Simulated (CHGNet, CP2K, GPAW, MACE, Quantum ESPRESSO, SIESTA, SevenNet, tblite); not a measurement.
**How far do other methods lie from plane waves? Generalised stacking fault on (110) of BePd (80 atoms)**

One geometry of generalised stacking fault on (110) of BePd (80 atoms) is solved by several programs and methods. How far do their forces lie from a plane-wave PBE run?

Results are calculated, not measured.

In doubt: a PseudoDojo file used here is known to give poor structures and forces (SIESTA), which bears on pressures, cells, forces and phonons.

### Step 1. The structure

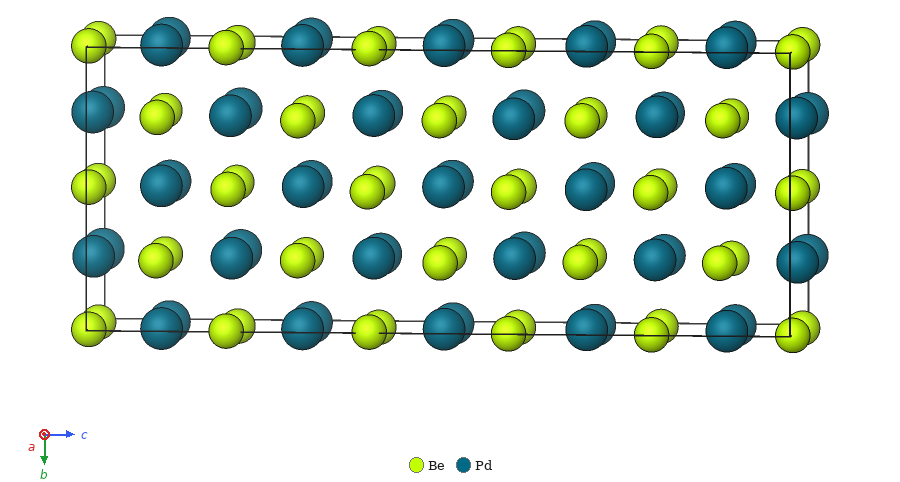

The cell (beryllium green, palladium blue). Some periodic images of atoms are drawn too.

The cell holds 80 atoms (40 Be and 40 Pd), with edges of 5.63, 7.96 and 19.91 Å. Recipe: CsCl-type BePd (a = 2.813 Å), cell with z along [110], 2 x 2 x 5 periods; the third cell vector is tilted by 0.333 of [001] and lengthened by 0 Å, so the cell holds one fault; displaced by a Gaussian of 0.01 Å. Then every atom was moved at random, 0.02 Å r.m.s. a Cartesian component. The density is 8.61 g/cm³.

### Step 2. The reference input

Quantum ESPRESSO 7.5: Kohn-Sham DFT, PBE, SSSP efficiency 1.3.0 pseudopotentials, plane waves. Its input, pw.in:

```
&control
  calculation = 'scf'
  pseudo_dir = './pseudo'
  outdir = './tmp'
  disk_io = 'none'
  tprnfor = .true.
  tstress = .true.
/
&system
  ibrav = 0
  nat = 80
  ntyp = 2
  ecutwfc = 55
  ecutrho = 440
  nosym = .true.
  occupations = 'smearing'
  smearing = 'fd'
  degauss = 0.003675
/
&electrons
  conv_thr = 4.0e-07
  electron_maxstep = 100
  mixing_beta = 0.2
  mixing_mode = 'local-TF'
  diagonalization = 'david'
/
ATOMIC_SPECIES
Be 9.012 Be.upf
Pd 106.420 Pd.upf
CELL_PARAMETERS angstrom
5.62600 0.00000 0.00000
0.00000 7.95637 0.00000
0.93769 0.00000 19.89091
ATOMIC_POSITIONS crystal
Be 0.84293 0.00198 0.99982
Pd 0.22975 0.99904 0.09813
Be 0.33776 0.99832 0.00043
Pd 0.73408 0.00153 0.10031
[... 74 atom lines left out ...]
Be 0.34929 0.75371 0.90021
Pd 0.58613 0.75526 0.00004
K_POINTS gamma
```

```console
$ OMP_NUM_THREADS=1 mpirun -np 4 pw.x -in pw.in > output.txt
```

Elapsed: 2.6 min, on 4 MPI ranks of Intel Xeon Platinum 8259CL at 2.50GHz (Skylake/Cascade Lake), shared host; peak memory 2.8 GiB.

It converged with an r.m.s. force component of 0.43 eV/Å and a pressure of 7.5 GPa.

### Step 3. What was run beside it

- CHGNet: machine-learned potential, published weights.
- CP2K 2026.2: Gaussian basis with GTH pseudopotentials and a plane-wave density; labels give functional, basis (MOLOPT sets; SR short-range, UZH the newer set with its own potentials), grid cutoff/relative cutoff and solver (OT: orbital transformation; TRS4, TC2, SIGN: linear-scaling purification with its sparsity filter), or its built-in tight binding.
- MACE: machine-learned potential, published weights.
- Quantum ESPRESSO 7.5: plane waves; labels (QE) give functional, pseudopotential set and cutoffs of waves/density.
- SIESTA 5.4.2: numerical atomic orbitals, whose automatically made sets are far from complete, with PseudoDojo norm-conserving potentials that we converted to its format (checked against plane waves on the same files for H, C, O, Si, Ge and Ca alone); labels give functional, basis size, energy shift and mesh cutoff.
- SevenNet: machine-learned potential, published weights.
- tblite 0.8.0: extended tight binding, driven from Python.

All use the same cell and atoms, and the electronic-structure runs the same k-mesh.

### Step 4. Side by side

Differences are against the reference: forces as r.m.s. over components, share as that over the reference's r.m.s. force, slope as the fitted ratio of a run's forces to the reference's.

```tsv
run	Δ force, r.m.s. (meV/Å)	share (%)	slope	Δ pressure (GPa)	cores	CPU time	memory (GiB)
reference	-	-	-	-	4	10 min	2.8
CHGNet 0.3.0 potential	186	43.1	0.852	-2.36	1	-	-
CP2K PBE+D3, DZVP-MOLOPT-SR, 600/50 Ry, diagonalisation	38.0	8.82	1.062	-6.33	4	-	-
CP2K PBE, DZVP-MOLOPT-SR, 300/50 Ry, diagonalisation (coarse)	1312	305	0.687	5.11	4	-	-
CP2K PBE, DZVP-MOLOPT-SR, 600/30 Ry, diagonalisation (coarse)	44.9	10.4	1.053	1.46	4	-	-
CP2K PBE, DZVP-MOLOPT-SR, 600/50 Ry, diagonalisation	30.4	7.05	1.063	1.57	4	-	-
CP2K PBEsol, PBE potentials, DZVP-MOLOPT-SR, 600/50 Ry, diagonalisation	31.5	7.32	1.059	-4.29	4	-	-
MACE MP-0b2 small potential	167	38.8	0.865	-3.30	1	-	-
QE PBE, gbrv-1.5, 40/200 Ry	7.6	1.76	1.009	0.244	4	8.2 min	1.4
SIESTA PBE, DZ, shift 0.01 Ry, mesh 300 Ry (coarse)	362	84.0	1.308	10.1	2	-	-
SevenNet 0 potential	227	52.8	0.524	-2.48	1	-	-
tblite GFN1-xTB	335	77.8	1.496	15.2	1	-	-
```

Rows marked coarse were listed beforehand as settings not expected to be converged; some can still land near the reference.

Runs without a result: SIESTA PBE, DZP, shift 0.01 Ry, mesh 300 Ry (stopped at the start); GPAW PBE, LCAO dzp, h 0.2 Å (cut off at its time limit); CP2K PBE, SZV-MOLOPT-SR, 600/50 Ry, diagonalisation (stopped at the start); GPAW PBE, LCAO szp(dzp), h 0.2 Å (cut off at its time limit); GPAW PBE, LCAO sz(dzp), h 0.2 Å (cut off at its time limit); GPAW PBE, LCAO dzp, h 0.16 Å (cut off at its time limit).

CPU time is summed over cores on shared hosts, so it is rough.

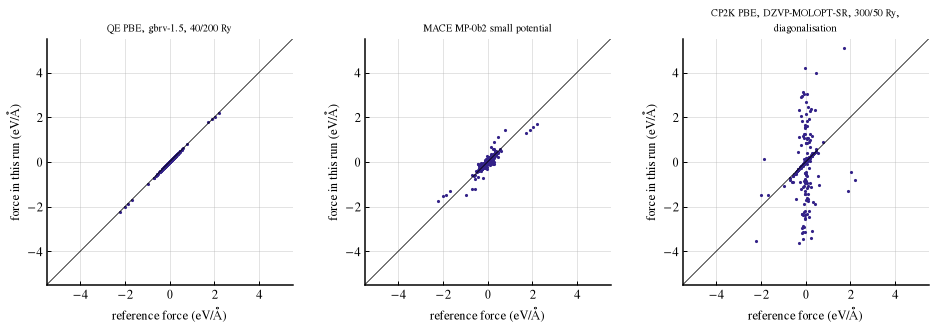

Force components against those of the reference; the line marks equality.

### Step 5. What came out

Forces lie from 1.8 % (QE PBE, gbrv-1.5, 40/200 Ry) to 305 % (CP2K PBE, DZVP-MOLOPT-SR, 300/50 Ry, diagonalisation, coarse) of the reference's r.m.s. force of 0.43 eV/Å away from it. Other PBE runs on plane waves or a grid: QE PBE, gbrv-1.5, 40/200 Ry 1.8 % of the r.m.s. force; the reference has errors of its own, so differences under a few per cent don't tell which side is nearer the exact PBE result. The PBE run in local orbitals, coarse settings apart, differs by 7.1 % (CP2K PBE, DZVP-MOLOPT-SR, 600/50 Ry, diagonalisation); basis, grid and potentials can all enter. Tight binding differs by 78 % (tblite GFN1-xTB); it is another model, with fitted parameters of its own, and the xTB methods hold dispersion.

Machine-learned potentials differ by 39 % (MACE MP-0b2 small potential) to 53 % (SevenNet 0 potential); they were trained on other programs' data. The reference samples few k-points for this cell, and its sampling error, which other DFT runs on the same mesh share, can be part of so large a difference. Among those trained on PBE data the slope goes as low as 0.52. Rows with another functional or a dispersion term differ by 7.3 % (CP2K PBEsol, PBE potentials, DZVP-MOLOPT-SR, 600/50 Ry, diagonalisation) to 8.8 % (CP2K PBE+D3, DZVP-MOLOPT-SR, 600/50 Ry, diagonalisation), which mixes the change of model with differences of basis and potentials, some of them made for another functional. Runs with settings chosen to be coarse differ by 10 % (CP2K PBE, DZVP-MOLOPT-SR, 600/30 Ry, diagonalisation) to 305 % (CP2K PBE, DZVP-MOLOPT-SR, 300/50 Ry, diagonalisation), their programs' other errors included. From CP2K PBE, DZVP-MOLOPT-SR, 300/50 Ry, diagonalisation to the finer CP2K PBE, DZVP-MOLOPT-SR, 600/50 Ry, diagonalisation the share falls from 305 to 7.1 %. Pressures at PBE, coarse settings apart, lie +0.24 to +1.57 GPa from the reference's.

Caveats: Periodic xTB results under one method name differ between programs and library versions. The potentials hold different valence shells: 880 electrons in the reference, 800 in Quantum ESPRESSO with GBRV; this bears on time and differences. The reference's pressure holds the uncorrected Pulay stress of its 55 Ry basis, so small pressure differences may be the reference's own error. A potential file of the SIESTA runs is in doubt, which bears on their forces and pressure. Machine-learned potentials mimic data converged in k, so the reference's own k-point error enters their differences. The cell is under 6 Å thick along one periodic direction, so every atom has periodic images of itself close by, which move with it. The reference's stress is far from hydrostatic: its diagonal is 15.3, 0.6, 6.8 GPa, compression counted positive. The host structure and its lattice constant were typed by rule, without a check against the phase diagram. The electronic-structure runs sample only Γ, in a cell whose shortest periodic width is 6 Å, which is coarse for a cell with partly filled levels. The reference's pressure of 7.5 GPa reflects the volume that the recipe set, positions that aren't this level's minimum and the coarse k-sampling. Spin–orbit coupling is left out. Where levels are smeared, the DFT runs use Fermi–Dirac occupations at 580 K (0.05 eV), and energies are free energies. The atoms were displaced at random, and shares hang on the size of the forces that this gives. The reference's cutoffs and mesh weren't converged further here.

[Logs are printed without paths, hosts, clocks, repeated set-up lines and the standing remarks that a program may print on its own settings, such as how far it seeks lower states.]

[Hosts, paths, dates, database ids (printed as entryN), source tags and the programs' standing remarks are cut or masked in the printed files.]

[Cells were taken only where this reference lay near another plane-wave run.]
